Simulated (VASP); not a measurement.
# LaAsRuO: energy above the fitted minimum against volume, fitted and tested on a withheld row

System: LaAsRuO, 2 La, 2 As, 2 Ru and 2 O in the cell, space group P4/nmm. From the study “LaAsRuO with LDA: from relaxation to properties”.

Method: Birch-Murnaghan fit, LDA; plane waves and PAW (VASP 6.6.1). Spin-orbit coupling is left out, and with elements this heavy it would split and shift bands near the Fermi level. The k-sampling is coarse for a metal, so the Fermi level, pressures and the shape of the cell carry errors. Magnetism was not tested. No search among competing phases was made, and a listed structure need not be the one stable at ambient conditions. All values are for a static lattice at zero temperature.

Results; the value marked ? is withheld:

```csv
volume (Å³/atom),energy above the fitted minimum (eV/atom)
17.046,0.02449
17.408,0.01061
17.771,0.00264
18.134,-0.00001
18.496,0.00223
18.859,?
19.222,0.01961
```

What energy above the fitted minimum should the row at volume = 18.859 Å³/atom hold? Fit a suitable law to the other rows.

**Law.** Energy against volume follows the Birch–Murnaghan form, which is a polynomial in the Eulerian strain: third order, a cubic in t = (V/18.134)^(−2/3) − 1. In symbols, E = c0 + c1 t + c2 t² + c3 t³, with energy above the fitted minimum in eV/atom.

**Fit.** Least squares on 6 rows gives c0 = -4.8973e-6, c1 = 0.0084287, c2 = 13.6751 and c3 = -1.53199.

```
volume (Å³/atom)          t  computed        fit  computed − fit
          17.046   0.042111   0.02449   0.024486        0.000004
          17.408   0.027614   0.01061   0.010623       -0.000013
          17.771   0.013572   0.00264   0.002625        0.000015
          18.134          0  -0.00001  -0.000005       -0.000005
          18.496  -0.013091   0.00223   0.002232       -0.000002
          19.222    -0.0381   0.01961   0.019609        0.000001
```

The slope vanishes at t = -3.08e-4, so the minimum lies at V = 18.134 × (1 + t)^(−3/2) = 18.14 Å³/atom. There B = V d²E/dV² = (4/9)(1 + t)² (d²E/dt²) / V = 107 GPa.

**Prediction.** At volume = 18.859 Å³/atom, t = -0.025796, so the law predicts 0.008904 eV/atom. The computed value is 0.00892 eV/atom, 0.000016 above the prediction. The row lies between fitted rows, so this is an interpolation. The miss is 1.9 times the rms residual of the fit, 0.000009.

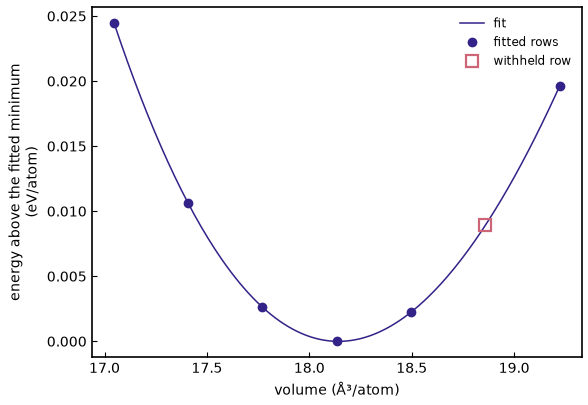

The rows, the fitted law and the withheld row.

Wall times in the study that this comes from, which may hold more runs than are used here (VASP, LDA, LaAsRuO, 8 atoms, cutoff 520 eV), all on 4 MPI ranks of Intel Xeon 6975P-C (Granite Rapids), shared host:

| run | k-mesh | runs | wall time |
| --- | --- | --- | --- |
| cell relaxation | 6×6×3 | 2 | 26 s to 4.9 min each |
| SCF | 6×6×3 | 8 | 23 to 28 s each |
| SCF and bands | 6×6×3 | 1 | 2.3 min |
| SCF and DOS | 8×8×4 | 1 | 72 s |
| DFPT phonons | 7×7×4 | 1 | 26 min |
| SCF and field gradients | 6×6×3 | 1 | 28 s |

[Lines on the potential files, build, host, timing and source positions are cut from VASP's logs without a mark.]

[Logs are printed without paths, hosts, clocks, repeated set-up lines and the standing remarks that a program may print on its own settings, such as how far it seeks lower states.]

[Hosts, paths, dates, database ids (printed as entryN), source tags and the programs' standing remarks are cut or masked in the printed files.]

[A measured line is paired with the nearest computed mode of its activity, which favours agreement.]

[In band tables of VASP the shares of atoms and orbitals are scaled to a sum of 1 inside the atoms' spheres.]
